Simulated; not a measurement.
# Reflectivity of LaInO₃

LaInO₃ in the orthorhombic space group Pnma, a = 5.940 Å, b = 8.216 Å and c = 5.723 Å. The response was computed with r²SCAN, from independent transitions between the bands, on a mesh of 4 × 4 × 4 k-points with the bands interpolated in between, with Gaussian lines of 0.17 eV full width. The curve follows from the dielectric function for the field along the crystal's 5.72 Å period.

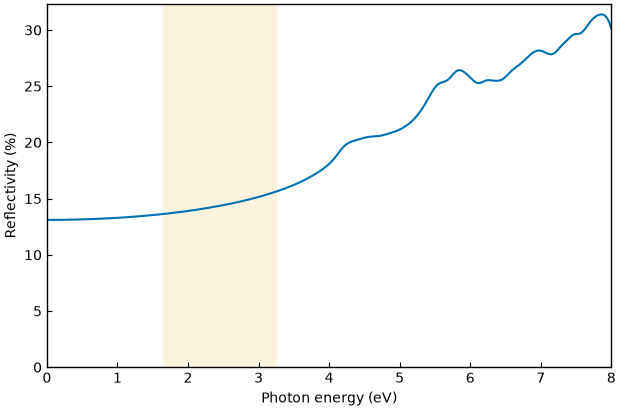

At normal incidence a surface in air reflects 13.9 % of light of 2.0 eV. Visible light is shaded. All of it lies below the calculated gap, so a perfect crystal would be colourless at this level.

Excitons, which would raise the index near the gap, are left out. Local fields are left out too. r²SCAN as a rule gives too small a gap, and with it too large a refractive index. Spin–orbit coupling, sizeable for In, isn't included.

Cost of the run (SCF, optical response and bands, r2SCAN, LaInO3, 20 atoms, k-mesh 3×3×4, cutoff 500 eV, dense mesh 4×4×4): 4.5 min of wall time on 8 threads of Arm Neoverse V2, shared host.
